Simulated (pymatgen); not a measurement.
# Which cubic lattice, and how large?

The plot shows the powder lines of a cubic crystal, for neutrons of 1.5402 Å. The first seven lines stand at 2θ = 22.31°, 31.76°, 39.16°, 45.53°, 51.27°, 56.58° and 66.36°. What is the lattice, and how long is the edge of its cell?

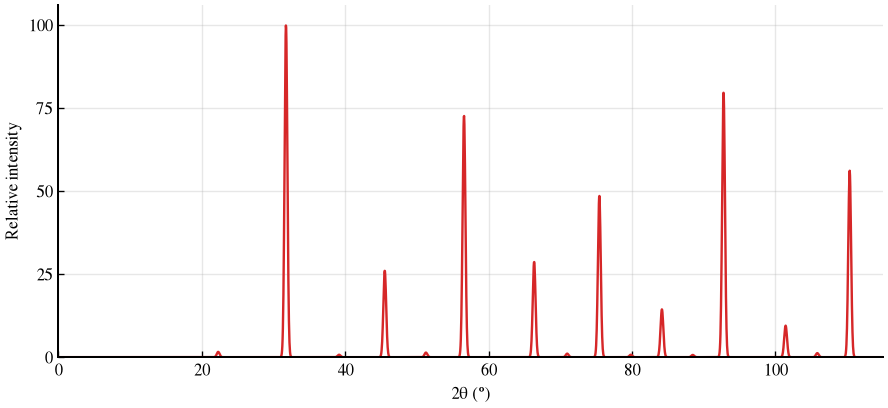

## Working

For a cubic cell sin² θ = λ²(h² + k² + l²)/(4a²), so the values of sin² θ stand to each other as sums of three squares. Divided by the first they are whole numbers already:

| 2θ (°) | sin² θ | ratio to the first | whole number | hkl | a (Å) |
| --- | --- | --- | --- | --- | --- |
| 22.31 | 0.03743 | 1.000 | 1 | 100 | 3.981 |
| 31.76 | 0.07487 | 2.000 | 2 | 110 | 3.980 |
| 39.16 | 0.11231 | 3.001 | 3 | 111 | 3.980 |
| 45.53 | 0.14973 | 4.001 | 4 | 200 | 3.980 |
| 51.27 | 0.18717 | 5.001 | 5 | 210 | 3.980 |
| 56.58 | 0.22461 | 6.001 | 6 | 211 | 3.980 |
| 66.36 | 0.29951 | 8.002 | 8 | 220 | 3.980 |

The sums are 1, 2, 3, 4, 5, 6, 8. Lines such as (100), which mixes even and odd indices and has an odd sum, rule out both face and body centring, so the lattice is primitive. Each line then gives a = λ√(h² + k² + l²)/(2 sin θ); the mean is 3.980 Å. The pattern is a simulation for TlBr, whose cell in it measures 3.980 Å. Lines under 0.5 % of the strongest are left out.

The run (pymatgen, neutron powder pattern, TlBr) took 2.1 s on 1 thread of AMD EPYC 9R14 (Zen 4), shared host.
